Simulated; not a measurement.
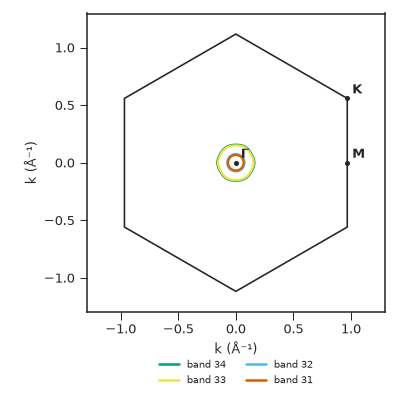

Constant-energy contours of a single layer of ZrSeS (space group of the slab cell P3m1), 0.30 eV below the valence-band maximum (one colour a band).

All numbers here come from an electronic-structure code, DFT PBE, spin-orbit coupling, plane waves, PAW; levels and slopes on a k mesh at the converged density. Non-magnetic. k mesh for the levels: 30×30×1. Unrelaxed database geometry. The cell comes from a database of computed structures, not from a measurement.

Masses come from a second pass at points close to the extrema; at the energies drawn a band may no longer be parabolic.

**Describe the band extrema that these surfaces surround.**

Band 34 forms the valence edge; band 33 meets it there, band 32 begins 0.21 eV lower (at Γ) and band 31 begins 0.21 eV lower (at Γ). Within this energy: one maximum at Γ, mass 0.20 mₑ in all directions. Further from the edge, not drawn: six equivalent maxima on the K–Γ line, 0.63 eV below the edge, principal masses 0.74 and 2.81 mₑ.

**And the gap?**

The gap is indirect, 0.70 eV at this level of theory, which underestimates gaps and can reorder valleys that lie close.

The run behind this (3 atoms in its input) needed 2.9 min of wall time on one thread of Intel Xeon 6975P-C (Granite Rapids), with a peak memory of 1.2 GiB. Command: `dft run input.yaml --threads 1 --pin off --max-ram 3072MiB --backend cpu --events-out ev --progress --plain --runs-dir out`. The host was shared, so the time is rough. The program was a development build.
